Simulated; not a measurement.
**LiNiS2: geometry relaxation (part 1 of 3)**

System: LiNiS2 (P6₃/mmc, 8 atoms in the cell).
Method: DFT PBE, scalar-relativistic, plane waves, PAW, spin-polarised.

The structure was made by a generator, so it may or may not be a known phase. Figures and captions count atoms from 1; the log counts them from 0 in places.

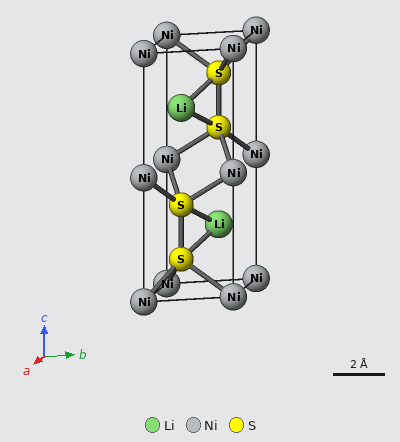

Fig. 1: The input geometry (ball-and-stick view of the cell of the calculation, seen slightly off an axis). An atom can appear more than once, as a periodic image.

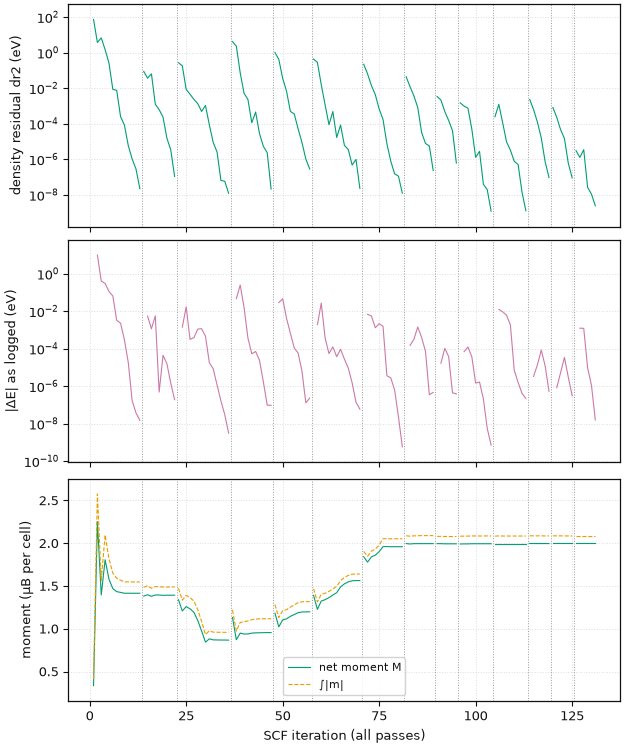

Fig. 2: Convergence of the self-consistent field: density residual dr2, size of the energy change and magnetic moment against the SCF iteration. The dotted lines part the SCF passes of the relaxation: geometry steps, rejected trials and re-solves on a re-selected basis. The 14 passes take 6 to 14 iterations each, 131 in all. The net moment goes from 0.3 to 2.0 μB per cell.

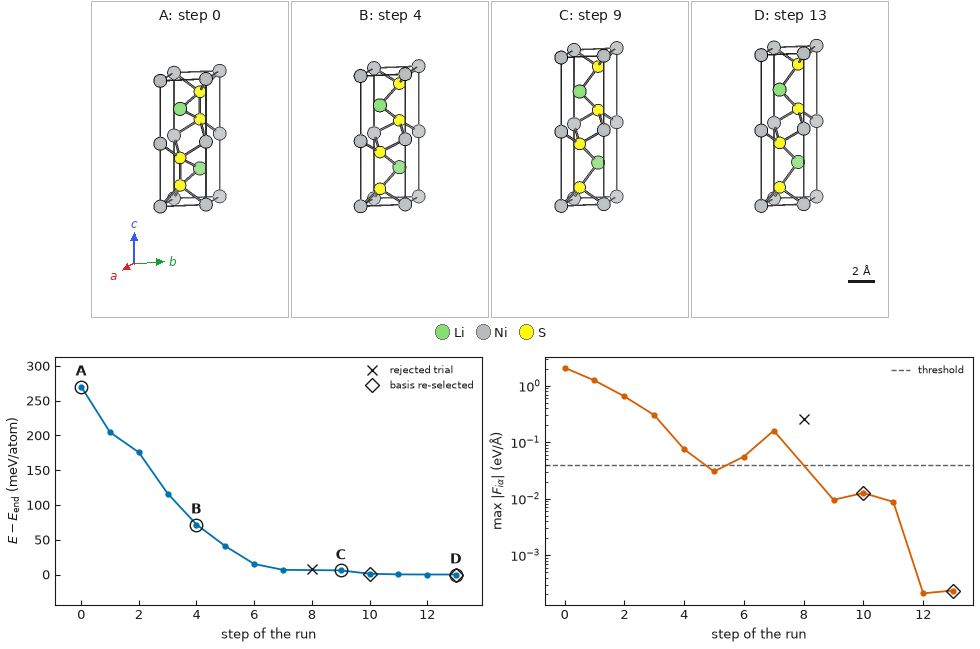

Fig. 3: Frames of the relaxation (ball-and-stick view of the cell of the calculation, seen slightly off an axis) above the curves, on which the letters mark them (the first geometry is step 0 here and step 1 in the log).

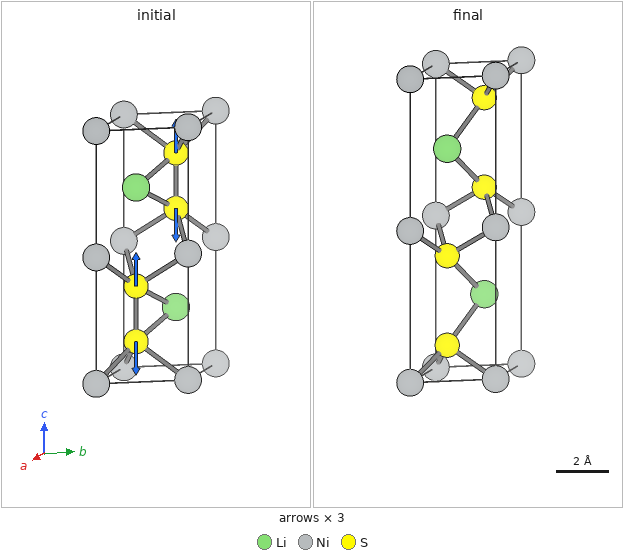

Fig. 4: Before (left) and after (right) the relaxation, at one scale (ball-and-stick view of the cell of the calculation, seen slightly off an axis). The blue arrows give the displacements (without the part carried along by the change of the cell), magnified 3 times. After 11 geometry steps the energy has fallen by 270 meV per atom. The largest force component goes from 2.1 to 0.00023 eV/Å. The pressure goes from −0.08 to 0.01 GPa. The line search rejected the trial step at point 8 (counted from 0) and went back. 1 further SCF at an unchanged geometry re-selected the plane-wave basis for the new cell. The largest moves relative to the cell, 0.46 Å, are those of S5, S6, S7 and S8. Li and Ni stay in place. The volume changes by +4.0 %, with a = b 3.681 → 3.426 Å (−6.9 %), c 10.039 → 12.051 Å (+20.0 %). Distances before and after: S5–S8 2.200 → 3.555 Å, Li1–S5 2.393 → 2.659 Å, Ni3–S5 2.550 → 2.332 Å. Bonds break: S5–S8 (2.20 → 3.55 Å), S6–S7 (2.20 → 3.55 Å). Among the angles that change: S6–Li2–S7 54.7° → 83.9°, Li2–S6–Li2 100.5° → 80.2°, S6–Li2–S6 100.5° → 80.2°. The space group stays P6_3/mmc (No. 194). The energy change given includes the shifts at the re-selections in mid-walk, which come without any move. A last SCF at the same geometry on a re-selected plane-wave basis shifts the energy by next to nothing (0.0 meV per atom). (Atoms are counted from 1 in the order of the input.)

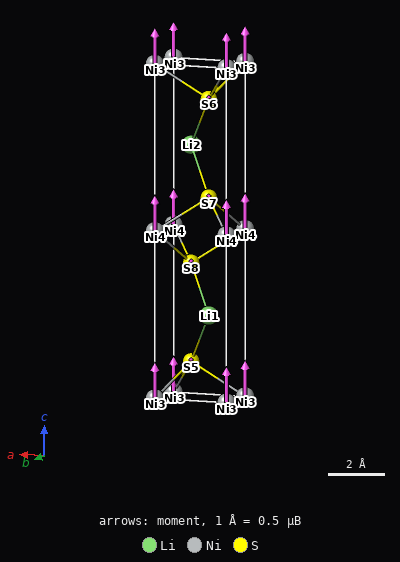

Fig. 5: Magnetic moments of the sites as pink arrows (ball-and-stick view of the cell of the calculation, seen at an oblique angle; atoms are numbered from 1 in the order of the input); small moments hardly show. The run is collinear, so the axis drawn is arbitrary. Site moments: Ni3, Ni4 (0.67 μB); all 4 S atoms (0.08 μB). They are counted near the atoms and needn't add up to the moment of the cell.

These pictures come from the run below.

**Input**
```yaml
crystal:
  lattice:
    - [3.68093053, 0.0, 0.0]
    - [-1.84046527, 3.18777935, 0.0]
    - [0.0, 0.0, 10.03877042]
  atoms:
    - { symbol: Li, position: [0.33333333, 0.66666667, 0.25] }
    - { symbol: Li, position: [0.66666667, 0.33333333, 0.75] }
    - { symbol: Ni, position: [0.0, 0.0, 0.0], spin: 2.0 }
    - { symbol: Ni, position: [0.0, 0.0, 0.5], spin: 2.0 }
    - { symbol: S, position: [0.66666667, 0.33333333, 0.14042483] }
    - { symbol: S, position: [0.33333333, 0.66666667, 0.85957517] }
    - { symbol: S, position: [0.33333333, 0.66666667, 0.64042483] }
    - { symbol: S, position: [0.66666667, 0.33333333, 0.35957517] }
basis:
  ecutwfc: 420
kpoints:
  mp_grid: { grid: [6, 6, 2] }
hamiltonian:
  xc: pbe
scf:
  occupations: { method: gaussian, width: 0.1 }
  lower_state_search: "off"
output:
  forces: true
  stress: true
  eigenvalues: true
  populations: true
magnetization:
  spin_polarized: true
relax:
  adjacent_minimum: "off"
  f_tol: 0.04
  max_steps: 70
  cell: { stress_tol: 0.4 }
```

Run as:
```bash
dft run input.yaml --threads 1 --pin off --max-ram 2560MiB --backend cpu --events-out ev --progress --plain --runs-dir out
```

**Log**
```
Engine: dft, aarch64-unknown-linux-gnu
Pseudopotentials: kind: paw
Pseudopotential: Li, paw, valence charge 3, recommended cutoff 420 eV (normal), Li.paw
Pseudopotential: Ni, paw, valence charge 18, recommended cutoff 420 eV (normal), Ni.paw
Pseudopotential: S, paw, valence charge 6, recommended cutoff 420 eV (normal), S.paw
Functional definition: PBE
  parameter kappa = 0.804
  parameter beta = 0.06672455060314922
  exchange = pbe_x(kappa = kappa, mu = beta*pi^2/3)
  correlation = pbe_c(beta = beta)
Crystal: 8 atoms, lattice volume = 117.795 Å³
Basis set: ecut = 420 eV, 2277 PW (Γ), exchange–correlation on 50×50×144 points (8 copies of the dense FFT grid, shifted against one another)
Bands: 43, of which v1, the nominal top of the filled ones, is band 33 counted from 1 (32 counted from 0)
Symmetry: 24 space group operations
Space group: P63/mmc (ITA 194), of the structure as read, at distance tolerance 4.9e-5 Å
Magnetic group: BNS 194.263 (UNI 1493), of the structure as read, at distance tolerance 4.9e-5 Å
k-points: 14 of 72
Non-local potential: Li, projectors of the file, l = 0: 3, l = 1: 2, l = 2: 1
Non-local potential: Ni, projectors of the file, l = 0: 3, l = 1: 2, l = 2: 3, l = 3: 1
Non-local potential: S, projectors of the file, l = 0: 2, l = 1: 2, l = 2: 2
PAW form: soft (Blöchl's): semilocal exchange-correlation on the pseudo side does not see the compensation charge
PAW one-centre angular grid: Li, 110 points (default); XC on 64 Gauss nodes
PAW one-centre angular grid: Ni, 590 points (default); XC on 64 Gauss nodes
PAW one-centre angular grid: S, 110 points (default); XC on 64 Gauss nodes
Initial density: superposition of atomic densities (chi_scale 0.1, normalization cell, long waves kept (reshape's long-wave potential 0.02 eV rms))
Starting moments: Σ|m| = 4 μB on 2 of 8 sites
Initial wavefunctions: pseudopotential atomic-orbital guess
Functional: x = pbe(κ = 0.804, μ = 0.2195149727645171), c = pbe(β = 0.06672455060314922)
SCF iter   1: F=—  HF=-15710.318841 eV  |F-HF|=—  |Δ(HF+E_count)|=         —  Δρ=2.54e-1 (↑3.91e-2 ↓2.54e-1)  dr2=7.47e1  dr2_m=1.39e1  M=0.334 μB ∫|m|=0.417 μB  β_m=0.30  ethr=3.10e-3  ⟨swp⟩=7.4  Hψ=4754  notcnv=0  defer=3
preconditioner: auto → Kerker (q_TF=auto, 2.477 Å⁻¹)  [metal: Δε(μ)=0.043 eV  Ē_g=10.087 eV  σ=0.100 eV  W_gap=0.23  n_scr=36 (ndim 8)  ℏωp=23.2 eV  f_vac=0.000  D(μ)=3.50/eV (n_scr^D=24)]
spin=Collinear: Kerker preconditioning applied to the charge; magnetization (m = ρ↑ − ρ↓) channel mixes plain (no charge-response kernel on spin).
SCF iter   2: F=—  HF=-15700.307352 eV  |F-HF|=—  |Δ(HF+E_count)|=    1.00e1  Δρ=8.63e-2 (↑8.63e-2 ↓2.93e-2)  dr2=3.77e0  dr2_m=2.54e0  M=2.252 μB ∫|m|=2.576 μB  β_m=0.30  ethr=3.10e-3  ⟨swp⟩=4.0  Hψ=3085  notcnv=0  defer=118
Mixer restart at iter 2: flushing history
spin-set hold released at iteration 2 (the charge has settled, or the pull on large starting moments outlasts its swing): the magnetisation degrees of freedom join the quasi-Newton model from the next iteration; the mixer history was flushed
SCF iter   3: F=—  HF=-15699.896824 eV  |F-HF|=—  |Δ(HF+E_count)|=   4.11e-1  Δρ=1.02e-1 (↑3.29e-2 ↓1.02e-1)  dr2=6.85e0  dr2_m=4.73e0  M=1.395 μB ∫|m|=1.566 μB  β_m=0.36  ethr=3.10e-3  ⟨swp⟩=2.7  Hψ=2584  notcnv=0  defer=101
SCF iter   4: F=—  HF=-15699.591088 eV  |F-HF|=—  |Δ(HF+E_count)|=   3.06e-1  Δρ=5.04e-2 (↑5.04e-2 ↓1.62e-2)  dr2=1.49e0  dr2_m=7.96e-1  M=1.807 μB ∫|m|=2.096 μB  β_m=0.21  ethr=3.10e-3  ⟨swp⟩=2.2  Hψ=1907  notcnv=0  defer=108
SCF iter   5: F=—  HF=-15699.477387 eV  |F-HF|=—  |Δ(HF+E_count)|=   1.14e-1  Δρ=2.35e-2 (↑2.35e-2 ↓8.81e-3)  dr2=2.59e-1  dr2_m=2.19e-1  M=1.579 μB ∫|m|=1.817 μB  β_m=0.53  ethr=2.26e-3  ⟨swp⟩=2.0  Hψ=1860  notcnv=0  defer=101
SCF iter   6: F=—  HF=-15699.542796 eV  |F-HF|=—  |Δ(HF+E_count)|=   6.54e-2  Δρ=4.67e-3 (↑4.67e-3 ↓2.41e-3)  dr2=8.66e-3  dr2_m=1.20e-2  M=1.469 μB ∫|m|=1.650 μB  β_m=0.54  ethr=3.92e-4  ⟨swp⟩=2.1  Hψ=1658  notcnv=0  defer=101
SCF iter   7: F=—  HF=-15699.546100 eV  |F-HF|=—  |Δ(HF+E_count)|=   3.30e-3  Δρ=2.64e-3 (↑9.05e-4 ↓2.64e-3)  dr2=7.71e-3  dr2_m=1.76e-3  M=1.434 μB ∫|m|=1.590 μB  β_m=0.77  ethr=1.31e-5  ⟨swp⟩=2.5  Hψ=2125  notcnv=0  defer=101
SCF iter   8: F=—  HF=-15699.548416 eV  |F-HF|=—  |Δ(HF+E_count)|=   2.32e-3  Δρ=4.78e-4 (↑4.66e-4 ↓4.78e-4)  dr2=2.55e-4  dr2_m=1.99e-4  M=1.425 μB ∫|m|=1.567 μB  β_m=0.89  ethr=1.17e-5  ⟨swp⟩=2.0  Hψ=1534  notcnv=0  defer=101
SCF iter   9: F=—  HF=-15699.548717 eV  |F-HF|=—  |Δ(HF+E_count)|=   3.01e-4  Δρ=1.72e-4 (↑1.09e-4 ↓1.72e-4)  dr2=8.51e-5  dr2_m=3.28e-6  M=1.415 μB ∫|m|=1.548 μB  β_m=0.94  ethr=3.87e-7  ⟨swp⟩=2.0  Hψ=1779  notcnv=0  defer=101
SCF iter  10: F=—  HF=-15699.548735 eV  |F-HF|=—  |Δ(HF+E_count)|=   1.87e-5  Δρ=3.03e-5 (↑3.03e-5 ↓2.84e-5)  dr2=6.01e-6  dr2_m=1.11e-8  M=1.415 μB ∫|m|=1.548 μB  β_m=0.97  ethr=1.29e-7  ⟨swp⟩=2.2  Hψ=1457  notcnv=0  defer=101
SCF iter  11: F=—  HF=-15699.548736 eV  |F-HF|=—  |Δ(HF+E_count)|=   1.72e-7  Δρ=1.60e-5 (↑8.62e-6 ↓1.60e-5)  dr2=1.05e-6  dr2_m=2.61e-8  M=1.415 μB ∫|m|=1.547 μB  β_m=0.99  ethr=9.11e-9  ⟨swp⟩=2.7  Hψ=1713  notcnv=0  defer=101
SCF iter  12: F=—  HF=-15699.548736 eV  |F-HF|=—  |Δ(HF+E_count)|=   3.79e-8  Δρ=9.25e-6 (↑6.87e-6 ↓9.25e-6)  dr2=2.89e-7  dr2_m=1.83e-9  M=1.415 μB ∫|m|=1.547 μB  β_m=0.99  ethr=1.59e-9  ⟨swp⟩=2.3  Hψ=1552  notcnv=0  defer=101
SCF iter  13: F=-15699.548736 eV  HF=-15699.548736 eV  |F-HF|=1.88e-8  |Δ(HF+E_count)|=   1.52e-8  Δρ=3.90e-6 (↑1.32e-6 ↓3.90e-6)  dr2=2.23e-8  dr2_m=2.32e-9  M=1.415 μB ∫|m|=1.548 μB  ethr=1.52e-10  ⟨swp⟩=10.0  Hψ=4759  notcnv=0
SCF 1 converged in 13 iterations: F = -15699.548736 eV  dr2 = 2.23e-8
  greatest PAW one-centre occupation: 1.002 electrons in one spin orbital (limit 2), on the Ni atom at site 3 (counted from 0), in its partial waves of l = 1
relax step   1: F+E_penalty+E_count = -15699.54873557 eV  Δ(F+E_penalty+E_count) = +0.000e0 eV  max|allowed force component| = 2.091e0 eV/Å  Δτ_max = 0.0000 Å  P = -0.076 GPa  Ω = 117.795 Å³  (13 SCF iters, dr2 threshold 1.00e-7 eV, accepted)
Crystal: 8 atoms, lattice volume = 115.461 Å³
Basis set: ecut = 420 eV, 2263 PW (Γ), exchange–correlation on 50×50×144 points (8 copies of the dense FFT grid, shifted against one another)
Initial density: handed on by an earlier stage of this run
Starting moments: Σ|m| = 4 μB on 2 of 8 sites; this step starts from the density that it was given
Initial wavefunctions: those handed on with the density
iter 1 solved again at ethr=1.36e-4 eV; its pass at ethr=3.10e-3 eV (dr2=8.97e-2 eV) is discarded
```

Timing: the PBE cell relaxation behind this (8 atoms in its input) took 5.3 min on one thread of Arm Neoverse N1, with a peak memory of 0.46 GiB. The host was shared with other jobs. The program was a development build.
